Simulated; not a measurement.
# TiPt3: one candidate structure, part 2 of 3

Aim: relax TiPt3 from this start, A15 type (Pm-3n, No. 223), and see where it ends.

DFT PBE, scalar-relativistic, plane waves, PAW.

### 3 A loose first relaxation (candidate A)

Edit input.yaml of step 2 so:

```diff
@@ -27 +27,6 @@
   eigenvalues: true
+relax:
+  adjacent_minimum: "off"
+  f_tol: 0.04
+  max_steps: 70
+  cell: { stress_tol: 0.4 }
```

Launch:

```bash
$ dft run input.yaml --threads 1 --pin off --max-ram 2560MiB --backend cpu --events-out ev --progress --plain --runs-dir out
```

Standard output:

```text
Warning: RAYON_NUM_THREADS=1 ignored (pool sized by the plan → 1); use --threads N
Engine: dft, aarch64-unknown-linux-gnu
Pseudopotentials: kind: paw
Pseudopotential: Ti, paw, valence charge 12, recommended cutoff 420 eV (normal), Ti.paw
Pseudopotential: Pt, paw, valence charge 18, recommended cutoff 420 eV (normal), Pt.paw
Functional definition: PBE
  parameter kappa = 0.804
  parameter beta = 0.06672455060314922
  exchange = pbe_x(kappa = kappa, mu = beta*pi^2/3)
  correlation = pbe_c(beta = beta)
Crystal: 8 atoms, lattice volume = 123.220 Å³
Basis set: ecut = 420 eV, 2469 PW (Γ), exchange–correlation on 72×72×72 points (8 copies of the dense FFT grid, shifted against one another)
Bands: 80, of which v1, the nominal top of the filled ones, is band 66 counted from 1 (65 counted from 0)
Symmetry: 48 space group operations
Space group: Pm-3n (ITA 223), of the structure as read, at distance tolerance 5.0e-5 Å
k-points: 10 of 64
Non-local potential: Ti, projectors of the file, l = 0: 3, l = 1: 2, l = 2: 3, l = 3: 1
Non-local potential: Pt, projectors of the file, l = 0: 3, l = 1: 2, l = 2: 2, l = 3: 1
PAW form: soft (Blöchl's): semilocal exchange-correlation on the pseudo side does not see the compensation charge
PAW one-centre angular grid: Ti, 590 points (default); XC on 64 Gauss nodes
PAW one-centre angular grid: Pt, 590 points (default); XC on 64 Gauss nodes
Initial density: superposition of atomic densities (neutral atoms: chi_scale 0, normalization atom), corrected by the library's trained network
Initial wavefunctions: pseudopotential atomic-orbital guess
Functional: x = pbe(κ = 0.804, μ = 0.2195149727645171), c = pbe(β = 0.06672455060314922)
SCF iter   1: F=—  HF=-80141.942450 eV  |F-HF|=—  |Δ(HF+E_count)|=         —  Δρ=7.22e-3  dr2=5.56e-2  ethr=1.77e-3  ⟨swp⟩=5.1  Hψ=2553  notcnv=0  defer=3
preconditioner: auto → Resta (q_TF=auto, 2.760 Å⁻¹)  ε∞=24.3  [insulator: Δε(μ)=0.174 eV  Ē_g=5.713 eV  σ=0.100 eV  W_gap=0.72  n_scr=32 (ndim 8)  ℏωp=27.6 eV  f_vac=0.000  D(μ)=5.03/eV (n_scr^D=32)  ε∞_Penn≈24.3]
SCF iter   2: F=—  HF=-80141.942107 eV  |F-HF|=—  |Δ(HF+E_count)|=   3.43e-4  Δρ=3.93e-3  dr2=1.96e-2  ethr=4.22e-5  ⟨swp⟩=1.9  Hψ=1036  notcnv=0  defer=3
SCF iter   3: F=—  HF=-80141.940052 eV  |F-HF|=—  |Δ(HF+E_count)|=   2.06e-3  Δρ=4.91e-4  dr2=4.30e-4  ethr=1.48e-5  ⟨swp⟩=2.5  Hψ=1059  notcnv=0  defer=3
SCF iter   4: F=—  HF=-80141.940021 eV  |F-HF|=—  |Δ(HF+E_count)|=   3.06e-5  Δρ=1.02e-4  dr2=4.72e-6  ethr=3.26e-7  ⟨swp⟩=1.8  Hψ=888  notcnv=0  defer=3
SCF iter   5: F=—  HF=-80141.939852 eV  |F-HF|=—  |Δ(HF+E_count)|=   1.69e-4  Δρ=2.10e-5  dr2=8.56e-7  ethr=3.58e-9  ⟨swp⟩=2.2  Hψ=1173  notcnv=0  defer=3
SCF iter   6: F=-80141.939852 eV  HF=-80141.939852 eV  |F-HF|=3.33e-9  |Δ(HF+E_count)|=   3.82e-8  Δρ=4.33e-6  dr2=9.82e-9  ethr=7.58e-11  ⟨swp⟩=6.5  Hψ=2964  notcnv=0
SCF 1 converged in 6 iterations: F = -80141.939852 eV  dr2 = 9.82e-9
relax step   1: F+E_penalty+E_count = -80141.93985203 eV  Δ(F+E_penalty+E_count) = +0.000e0 eV  max|allowed force component| = 3.000e-17 eV/Å  Δτ_max = 0.0000 Å  P = +9.828 GPa  Ω = 123.220 Å³  (6 SCF iters, dr2 threshold 1.00e-7 eV, accepted)
Crystal: 8 atoms, lattice volume = 137.023 Å³
Basis set: ecut = 420 eV, 2721 PW (Γ), exchange–correlation on 72×72×72 points (8 copies of the dense FFT grid, shifted against one another)
Initial density: handed on by an earlier stage of this run
Initial wavefunctions: those handed on with the density
iter 1 solved again at ethr=2.57e-3 eV; its pass at ethr=3.10e-3 eV (dr2=3.40e0 eV) is discarded
SCF iter   1: F=—  HF=-80142.119264 eV  |F-HF|=—  |Δ(HF+E_count)|=         —  Δρ=3.41e-2  dr2=3.42e0  ethr=2.57e-3  ⟨swp⟩=1.0  Hψ=3214  notcnv=0
preconditioner: auto → Resta (q_TF=auto, 2.711 Å⁻¹)  ε∞=25.5  [insulator: Δε(μ)=0.170 eV  Ē_g=5.287 eV  σ=0.100 eV  W_gap=0.72  n_scr=32 (ndim 8)  ℏωp=26.2 eV  f_vac=0.000  D(μ)=5.09/eV (n_scr^D=32)  ε∞_Penn≈25.5]
SCF iter   2: F=—  HF=-80141.861031 eV  |F-HF|=—  |Δ(HF+E_count)|=   2.58e-1  Δρ=1.79e-2  dr2=1.00e0  ethr=2.57e-3  ⟨swp⟩=2.0  Hψ=912  notcnv=0
SCF iter   3: F=—  HF=-80141.763619 eV  |F-HF|=—  |Δ(HF+E_count)|=   9.74e-2  Δρ=2.26e-3  dr2=4.68e-3  ethr=7.59e-4  ⟨swp⟩=2.0  Hψ=924  notcnv=0
SCF iter   4: F=—  HF=-80141.763919 eV  |F-HF|=—  |Δ(HF+E_count)|=   3.00e-4  Δρ=6.58e-4  dr2=1.44e-3  ethr=3.55e-6  ⟨swp⟩=2.0  Hψ=1494  notcnv=0  defer=2
SCF iter   5: F=—  HF=-80141.763791 eV  |F-HF|=—  |Δ(HF+E_count)|=   1.28e-4  Δρ=1.51e-4  dr2=7.73e-5  ethr=1.09e-6  ⟨swp⟩=1.4  Hψ=797  notcnv=0  defer=2
SCF iter   6: F=—  HF=-80141.763609 eV  |F-HF|=—  |Δ(HF+E_count)|=   1.81e-4  Δρ=3.68e-5  dr2=1.91e-6  ethr=5.85e-8  ⟨swp⟩=1.4  Hψ=865  notcnv=0  defer=2
SCF iter   7: F=-80141.763609 eV  HF=-80141.763609 eV  |F-HF|=3.67e-8  |Δ(HF+E_count)|=   1.23e-8  Δρ=7.43e-6  dr2=7.87e-8  ethr=6.06e-10  ⟨swp⟩=5.1  Hψ=2444  notcnv=0
SCF 2 converged in 7 iterations: F = -80141.763609 eV  dr2 = 7.87e-8
relax step   2: F+E_penalty+E_count = -80141.76360944 eV  Δ(F+E_penalty+E_count) = +1.762e-1 eV  max|allowed force component| = 9.006e-17 eV/Å  Δτ_max = 0.0000 Å  P = -11.524 GPa  Ω = 137.023 Å³  energy of the carried Pulay correction = -5.180e-3 eV  (7 SCF iters, dr2 threshold 8.00e-7 eV, rejected (line search))
Crystal: 8 atoms, lattice volume = 129.211 Å³
Basis set: ecut = 420 eV, 2517 PW (Γ), exchange–correlation on 72×72×72 points (8 copies of the dense FFT grid, shifted against one another)
iter 1 solved again at ethr=8.67e-4 eV; its pass at ethr=3.10e-3 eV (dr2=1.14e0 eV) is discarded
SCF iter   1: F=—  HF=-80142.189872 eV  |F-HF|=—  |Δ(HF+E_count)|=         —  Δρ=2.07e-2  dr2=1.15e0  ethr=8.67e-4  ⟨swp⟩=1.1  Hψ=3115  notcnv=0
preconditioner: auto → Resta (q_TF=auto, 2.738 Å⁻¹)  ε∞=27.1  [insulator: Δε(μ)=0.127 eV  Ē_g=5.276 eV  σ=0.100 eV  W_gap=0.62  n_scr=32 (ndim 8)  ℏωp=26.9 eV  f_vac=0.000  D(μ)=6.94/eV (n_scr^D=80)  ε∞_Penn≈27.1]
SCF iter   2: F=—  HF=-80142.123106 eV  |F-HF|=—  |Δ(HF+E_count)|=   6.68e-2  Δρ=1.14e-2  dr2=3.64e-1  ethr=8.67e-4  ⟨swp⟩=1.2  Hψ=812  notcnv=0
SCF iter   3: F=—  HF=-80142.091264 eV  |F-HF|=—  |Δ(HF+E_count)|=   3.18e-2  Δρ=1.57e-3  dr2=7.29e-3  ethr=2.76e-4  ⟨swp⟩=1.1  Hψ=801  notcnv=0
SCF iter   4: F=—  HF=-80142.090649 eV  |F-HF|=—  |Δ(HF+E_count)|=   6.16e-4  Δρ=2.33e-4  dr2=2.75e-5  ethr=5.52e-6  ⟨swp⟩=1.4  Hψ=830  notcnv=0
SCF iter   5: F=—  HF=-80142.090506 eV  |F-HF|=—  |Δ(HF+E_count)|=   1.43e-4  Δρ=5.71e-5  dr2=8.39e-6  ethr=2.08e-8  ⟨swp⟩=2.1  Hψ=1380  notcnv=0
SCF iter   6: F=—  HF=-80142.090504 eV  |F-HF|=—  |Δ(HF+E_count)|=   2.71e-6  Δρ=1.01e-5  dr2=2.00e-7  ethr=6.36e-9  ⟨swp⟩=1.0  Hψ=800  notcnv=0
SCF iter   7: F=—  HF=-80142.090504 eV  |F-HF|=—  |Δ(HF+E_count)|=   5.15e-9  Δρ=2.15e-6  dr2=5.47e-9  ethr=1.52e-10  ⟨swp⟩=1.3  Hψ=803  notcnv=0
SCF iter   8: F=-80142.090504 eV  HF=-80142.090504 eV  |F-HF|=1.60e-10  |Δ(HF+E_count)|=  2.91e-10  Δρ=5.13e-7  dr2=3.57e-10  ethr=3.88e-12  ⟨swp⟩=4.1  Hψ=2384  notcnv=0
SCF 3 converged in 8 iterations: F = -80142.090504 eV  dr2 = 3.57e-10
relax step   3: F+E_penalty+E_count = -80142.09050353 eV  Δ(F+E_penalty+E_count) = -1.507e-1 eV  max|allowed force component| = 6.910e-17 eV/Å  Δτ_max = 0.0000 Å  P = -1.137 GPa  Ω = 129.211 Å³  energy of the carried Pulay correction = -2.317e-3 eV  (8 SCF iters, accepted)
Crystal: 8 atoms, lattice volume = 128.563 Å³
iter 1 solved again at ethr=5.99e-6 eV; its pass at ethr=3.10e-3 eV (dr2=7.91e-3 eV) is discarded
SCF iter   1: F=—  HF=-80142.094160 eV  |F-HF|=—  |Δ(HF+E_count)|=         —  Δρ=1.71e-3  dr2=7.84e-3  ethr=5.99e-6  ⟨swp⟩=1.1  Hψ=2363  notcnv=0
preconditioner: auto → Resta (q_TF=auto, 2.740 Å⁻¹)  ε∞=25.7  [insulator: Δε(μ)=0.181 eV  Ē_g=5.429 eV  σ=0.100 eV  W_gap=0.72  n_scr=32 (ndim 8)  ℏωp=27.0 eV  f_vac=0.000  D(μ)=4.95/eV (n_scr^D=32)  ε∞_Penn≈25.7]
SCF iter   2: F=—  HF=-80142.093669 eV  |F-HF|=—  |Δ(HF+E_count)|=   4.91e-4  Δρ=9.32e-4  dr2=2.46e-3  ethr=5.94e-6  ⟨swp⟩=1.0  Hψ=800  notcnv=0
SCF iter   3: F=—  HF=-80142.093439 eV  |F-HF|=—  |Δ(HF+E_count)|=   2.30e-4  Δρ=9.39e-5  dr2=1.60e-5  ethr=1.86e-6  ⟨swp⟩=1.0  Hψ=800  notcnv=0
SCF iter   4: F=—  HF=-80142.093246 eV  |F-HF|=—  |Δ(HF+E_count)|=   1.93e-4  Δρ=2.63e-5  dr2=6.30e-7  ethr=6.06e-10  ⟨swp⟩=3.2  Hψ=3210  notcnv=0
iter 5 did not close the SCF: its close was put off for the readings that it lacked (scf_convergence_deferred on its scf_iter line)
SCF iter   5: F=-80142.093246 eV  HF=-80142.093246 eV  |F-HF|=1.16e-8  |Δ(HF+E_count)|=   1.09e-7  Δρ=5.92e-6  dr2=3.55e-8  ethr=4.77e-10  ⟨swp⟩=2.0  Hψ=1361  notcnv=0
SCF iter   6: F=-80142.093246 eV  HF=-80142.093246 eV  |F-HF|=6.40e-10  |Δ(HF+E_count)|=  1.89e-10  Δρ=9.27e-7  dr2=1.47e-9  ethr=2.69e-11  ⟨swp⟩=2.0  Hψ=2294  notcnv=0
SCF 4 converged in 6 iterations: F = -80142.093246 eV  dr2 = 1.47e-9
relax step   4: F+E_penalty+E_count = -80142.09324602 eV  Δ(F+E_penalty+E_count) = -2.742e-3 eV  max|allowed force component| = 9.599e-17 eV/Å  Δτ_max = 0.0000 Å  P = -0.093 GPa  Ω = 128.563 Å³  energy of the carried Pulay correction = -2.072e-3 eV  (6 SCF iters, dr2 threshold 8.00e-7 eV, accepted)
Initial wavefunctions: pseudopotential atomic-orbital guess (no wavefunctions were taken with the density)
iter 1 solved again at ethr=5.92e-8 eV; its pass at ethr=3.10e-3 eV (dr2=7.81e-5 eV) is discarded
SCF iter   1: F=—  HF=-80142.095163 eV  |F-HF|=—  |Δ(HF+E_count)|=         —  Δρ=1.72e-4  dr2=2.85e-6  ethr=5.92e-8  ⟨swp⟩=3.0  Hψ=4244  notcnv=0
preconditioner: auto → Resta (q_TF=auto, 2.740 Å⁻¹)  ε∞=25.6  [insulator: Δε(μ)=0.187 eV  Ē_g=5.441 eV  σ=0.100 eV  W_gap=0.73  n_scr=32 (ndim 8)  ℏωp=27.0 eV  f_vac=0.000  D(μ)=4.86/eV (n_scr^D=32)  ε∞_Penn≈25.6]
SCF iter   2: F=—  HF=-80142.095032 eV  |F-HF|=—  |Δ(HF+E_count)|=   1.31e-4  Δρ=8.79e-5  dr2=7.21e-7  ethr=2.16e-9  ⟨swp⟩=2.0  Hψ=1457  notcnv=0
iter 3 did not close the SCF: its close was put off for the readings that it lacked (scf_convergence_deferred on its scf_iter line)
SCF iter   3: F=-80142.095049 eV  HF=-80142.095049 eV  |F-HF|=2.04e-8  |Δ(HF+E_count)|=   1.65e-5  Δρ=4.11e-6  dr2=4.88e-9  ethr=5.46e-10  ⟨swp⟩=3.0  Hψ=1443  notcnv=0
iter 4 did not close the SCF: its close was put off for the readings that it lacked (scf_convergence_deferred on its scf_iter line)
SCF iter   4: F=-80142.095049 eV  HF=-80142.095049 eV  |F-HF|=4.37e-11  |Δ(HF+E_count)|=   2.29e-8  Δρ=3.62e-7  dr2=5.82e-11  ethr=3.70e-12  ⟨swp⟩=2.5  Hψ=1239  notcnv=0
iter 5 did not close the SCF: its close was put off for the readings that it lacked (scf_convergence_deferred on its scf_iter line)
SCF iter   5: F=-80142.095049 eV  HF=-80142.095049 eV  |F-HF|=2.91e-11  |Δ(HF+E_count)|=  4.37e-11  Δρ=8.83e-8  dr2=5.99e-12  ethr=1.00e-12  ⟨swp⟩=1.0  Hψ=800  notcnv=0
iter 6 did not close the SCF: its close was put off for the readings that it lacked (scf_convergence_deferred on its scf_iter line)
SCF iter   6: F=-80142.095049 eV  HF=-80142.095049 eV  |F-HF|=5.82e-11  |Δ(HF+E_count)|=  1.46e-11  Δρ=1.18e-8  dr2=1.41e-13  ethr=1.00e-12  ⟨swp⟩=1.0  Hψ=800  notcnv=0
SCF iter   7: F=-80142.095049 eV  HF=-80142.095049 eV  |F-HF|=2.91e-11  |Δ(HF+E_count)|=  2.91e-11  Δρ=3.89e-9  dr2=3.64e-14  ethr=1.00e-12  ⟨swp⟩=1.0  Hψ=1640  notcnv=0
SCF 5 converged in 7 iterations: F = -80142.095049 eV  dr2 = 3.64e-14
relax step   5: F+E_penalty+E_count = -80142.09504857 eV  Δ(F+E_penalty+E_count) = -1.803e-3 eV  max|allowed force component| = 6.082e-17 eV/Å  Δτ_max = 0.0000 Å  P = -0.106 GPa  Ω = 128.563 Å³  stress off target by 1.06e-1 GPa  SCF on the basis re-selected at this cell (its energy is not comparable with the rows above)  (7 SCF iters)
basis re-selected at this cell: Δ(F+E_penalty+E_count) = -1.803e-3 eV, ΔP = -0.013 GPa vs the last step (what re-selecting the basis moved, of the pressure what is left beyond the Pulay correction that the steps carried, after the strain that the cell walked since its last selection, with what the two solves' SCF thresholds leave and, on support functions, any second-order correction that the steps lacked; it is no measure of the basis error at this ecutwfc). This SCF's stress stands 1.06e-1 GPa from its target on what of the cell is left free (relax.cell.stress_tol is 4.00e-1 GPa) and its largest allowed force component is 6.08e-17 eV/Å (relax.f_tol is 4.00e-2 eV/Å): within both
SCF converged after 7 iterations
Free energy (F): -80142.095049 eV
Harris-Foulkes:  -80142.095049 eV  (|F-HF|=2.91e-11)
Internal energy: -80142.070731 eV  (E = F + TS)
E sigma→0 (E₀):  -80142.082890 eV
Entropy (-TS):   -0.024318 eV (-3.040 meV/atom)
Fermi energy:    19.766724 eV
--- Per-component energies (eV) ---
  E_band       = -1300.316533
  E_kinetic    = 4372.871248
  E_local      = -11265.434356  (includes V_loc(G=0)·N_el)
  E_nonlocal   = 1211.541236
  E_hartree    = 4259.241656
  E_xc         = -1768.247403
  E_vxc        = -2064.207514  (∫ρ·V_xc dr)
  E_paw        = -58818.691033  (= ΣΔE_a)
  E_vpaw       = -2073.571875  (= ΣTr[D̂ρ^β])
  E_aug_tail   = 0.001421  (compensation charges beyond the density's cutoff)
  E_ewald      = -18133.353500
  E_smearing   = -0.024318  (= −TS)
  E_closure    = 0.000000  (closes the sum)
  Σ components = -80142.095049   (vs F -80142.095049, Δ=0.00e0)
--- Forces (eV/Å), atoms counted from 1 ---
  atom   1  Ti     0.00000000     0.00000000     0.00000000
  atom   2  Ti    -0.00000000    -0.00000000    -0.00000000
  atom   3  Pt    -0.00000000     0.00000000    -0.00000000
  atom   4  Pt     0.00000000    -0.00000000     0.00000000
  atom   5  Pt     0.00000000     0.00000000    -0.00000000
  atom   6  Pt    -0.00000000    -0.00000000     0.00000000
  atom   7  Pt    -0.00000000     0.00000000     0.00000000
  atom   8  Pt     0.00000000    -0.00000000    -0.00000000
  max |Σ_I F_I| component: 3.18e-17 eV/Å
--- Stress (GPa, compression-positive) ---
       -0.105948       0.000000       0.000000
        0.000000      -0.105948      -0.000000
        0.000000      -0.000000      -0.105948
  P = ⅓ Tr σ = -0.1059 GPa (-1.059 kbar)
--- Band table (eV; the first three rows and the last of 10) ---
  k-point 0: bands = ["-78.3163", "-78.3101", "-78.3101", "-78.2700", "-78.2700", "-78.2700", "-37.7034", "-37.7026", "-33.0047", "-33.0047", "-32.9651", "-32.5479", "-32.5479", "-32.5479", "-32.4568", "-32.4568", "-32.4568", "-32.4463", "-32.4463", "-32.4463", "-32.4205", "-32.4205", "-32.4205", "-32.3252", "-32.3252", "-32.3252", "-13.9219", "-13.9219", "-13.9219", "-13.9199", "-13.9199", "-13.9199", "10.8418", "13.1575", "13.1575", "14.3435", "14.3698", "14.3698", "14.3698", "15.1364", "15.4646", "15.4646", "15.4646", "15.7266", "16.0358", "16.0358", "16.0358", "16.2767", "16.2767", "16.8884", "16.8884", "16.8884", "18.0367", "18.0367", "18.1686", "18.1686", "18.1686", "18.8798", "18.8798", "18.8798", "18.8825", "18.8825", "18.8825", "18.9273", "18.9273", "20.7590", "20.7590", "20.8011", "20.8011", "20.8011", "21.3341", "21.3341", "21.3341", "22.2501", "22.2501", "22.2501", "23.8997", "23.8997", "24.7712", "27.1317"]
  k-point 1: bands = ["-78.3145", "-78.3107", "-78.3051", "-78.2762", "-78.2700", "-78.2700", "-37.7035", "-37.7029", "-33.0017", "-32.9864", "-32.8934", "-32.5446", "-32.5446", "-32.5330", "-32.4700", "-32.4659", "-32.4659", "-32.4425", "-32.4359", "-32.4359", "-32.4249", "-32.4249", "-32.4243", "-32.4242", "-32.3254", "-32.3254", "-13.9233", "-13.9219", "-13.9214", "-13.9214", "-13.9197", "-13.9197", "11.3017", "13.0061", "13.5702", "14.1212", "14.5197", "14.5197", "14.6109", "15.0192", "15.2984", "15.5249", "15.5249", "15.6370", "15.6370", "15.7979", "16.0101", "16.0291", "16.6387", "16.6896", "17.3187", "17.3187", "17.6749", "17.9317", "17.9317", "18.2921", "18.3378", "18.5384", "18.6668", "18.6807", "18.6807", "19.0519", "19.0799", "19.0799", "19.1827", "20.2897", "20.4908", "20.4908", "20.6434", "20.9391", "21.2697", "21.3041", "21.3144", "21.3144", "22.8048", "22.8048", "23.7187", "24.0885", "24.9406", "25.4844"]
  k-point 2: bands = ["-78.3124", "-78.3124", "-78.2909", "-78.2909", "-78.2700", "-78.2700", "-37.7034", "-37.7034", "-32.9937", "-32.9937", "-32.6640", "-32.6640", "-32.5413", "-32.5413", "-32.4990", "-32.4990", "-32.4688", "-32.4688", "-32.4369", "-32.4369", "-32.4334", "-32.4334", "-32.4241", "-32.4241", "-32.3256", "-32.3256", "-13.9242", "-13.9242", "-13.9210", "-13.9210", "-13.9193", "-13.9193", "12.3529", "12.3529", "13.8608", "13.8608", "14.7321", "14.7321", "14.7657", "14.7657", "15.0822", "15.0822", "15.9465", "15.9465", "15.9499", "15.9499", "15.9807", "15.9807", "16.8519", "16.8519", "17.0107", "17.0107", "17.3426", "17.3426", "17.9824", "17.9824", "18.4387", "18.4387", "18.8318", "18.8318", "19.0629", "19.0629", "19.1974", "19.1974", "19.2733", "19.2733", "19.4756", "19.4756", "21.1693", "21.1693", "21.2814", "21.2814", "21.8953", "21.8953", "23.1494", "23.1494", "23.5669", "23.5669", "24.4484", "24.4484"]
  k-point 9: bands = ["-78.2911", "-78.2911", "-78.2911", "-78.2911", "-78.2911", "-78.2911", "-37.7044", "-37.7044", "-32.6682", "-32.6682", "-32.6682", "-32.6682", "-32.6682", "-32.6682", "-32.5169", "-32.5169", "-32.4638", "-32.4638", "-32.4638", "-32.4638", "-32.4638", "-32.4638", "-32.4419", "-32.4419", "-32.4419", "-32.4419", "-13.9225", "-13.9225", "-13.9225", "-13.9225", "-13.9225", "-13.9225", "14.5113", "14.5113", "14.5113", "14.5113", "14.5113", "14.5113", "15.4822", "15.4822", "15.8924", "15.8924", "15.8924", "15.8924", "15.8924", "15.8924", "16.0124", "16.0124", "16.0124", "16.0124", "16.4146", "16.4146", "16.4146", "16.4146", "16.4146", "16.4146", "18.2158", "18.2158", "18.2158", "18.2158", "18.2158", "18.2158", "19.6282", "19.6282", "19.6282", "19.6282", "19.6282", "19.6282", "21.2435", "21.2435", "21.5501", "21.5501", "21.5501", "21.5501", "21.9554", "21.9554", "21.9554", "21.9554", "21.9554", "21.9554"]
--- Relaxed structure (4 steps of the walk, 3 accepted, 1 SCFs on fresh bases) ---
  F+E_penalty+E_count = -80142.09504857 eV   max|allowed force component| = 6.082e-17 eV/Å   (the final SCF, on the basis selected at the relaxed cell)
  cell:  # Å, volume = 128.5626 Å³
    - [5.047056907799307, 1.925929944387236e-34, 7.061743129419864e-34]
    - [5.7777898331617076e-34, 5.047056907799307, -1.2839532962581572e-34]
    - [-1.925929944387236e-34, -1.2839532962581572e-34, 5.047056907799307]
  atoms:
    - { symbol: Ti, position: [4.2536353469744813e-35, -5.8709931779048024e-36, -5.7450061998381746e-36] }
    - { symbol: Ti, position: [0.5000000000000001, 0.5000000000000001, 0.5000000000000001] }
    - { symbol: Pt, position: [1.990909220897866e-35, 0.5000000000000001, 0.25000000000000006] }
    - { symbol: Pt, position: [-2.4841482400287117e-35, 0.5000000000000001, 0.7500000000000001] }
    - { symbol: Pt, position: [0.25000000000000006, -1.4942055598701915e-35, 0.5000000000000001] }
    - { symbol: Pt, position: [0.7500000000000001, 4.3919060554026053e-35, 0.5000000000000001] }
    - { symbol: Pt, position: [0.5000000000000001, 0.7500000000000001, -9.071062420797097e-37] }
    - { symbol: Pt, position: [0.5000000000000001, 0.25000000000000006, -8.970272838343822e-36] }
```

It took 33 s on 1 thread of Arm Neoverse V2, shared host; peak memory 0.43 GiB.

Step by step:

| step | energy from step 1 (eV/cell) | largest force component (eV/Å) | pressure (GPa) | volume (Å³) |
| --- | --- | --- | --- | --- |
| 1 | 0.0000 | 0.0000 | 9.83 | 123.22 |
| 2 | 0.1762 | 0.0000 | -11.52 | 137.02 |
| 3 | -0.1507 | 0.0000 | -1.14 | 129.21 |
| 4 | -0.1534 | 0.0000 | -0.09 | 128.56 |
| 5 | -0.1552 | 0.0000 | -0.11 | 128.56 |

Step 1 is the start. Step 5 repeats the geometry before it on a plane-wave basis chosen anew for that cell, so its energy need not be comparable with the rows above. Step 2 was tried and not accepted.

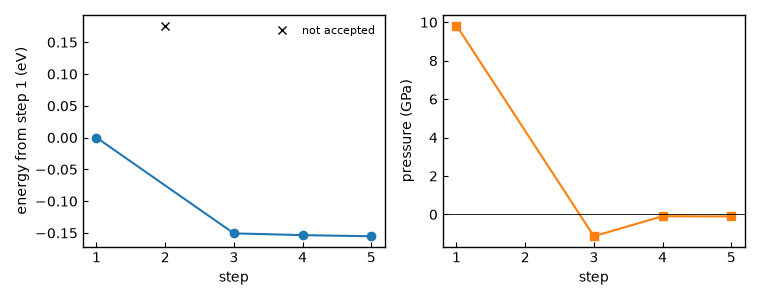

Energy and pressure along the relaxation.

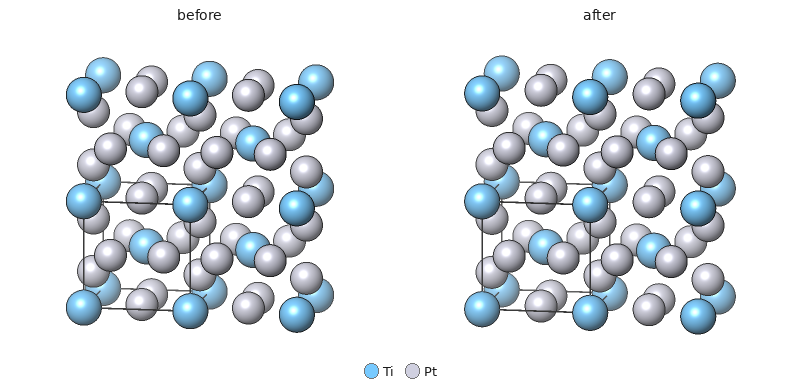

Before and after, at one scale. The change is too small to see at this scale.

|  | before | after | change |
| --- | --- | --- | --- |
| a (Å) | 4.976 | 5.047 | +1.4 % |
| b (Å) | 4.976 | 5.047 | +1.4 % |
| c (Å) | 4.976 | 5.047 | +1.4 % |
| volume (Å³/atom) | 15.40 | 16.07 | +4.3 % |
| shortest distance (Å) | 2.488 | 2.524 | +1.4 % |
| space group (0.01 Å) | Pm-3n | Pm-3n | same |

Forces and stress were held to the start's 48 operations: a distortion of lower symmetry was not tested.

(Continued in part 3 of 3.)
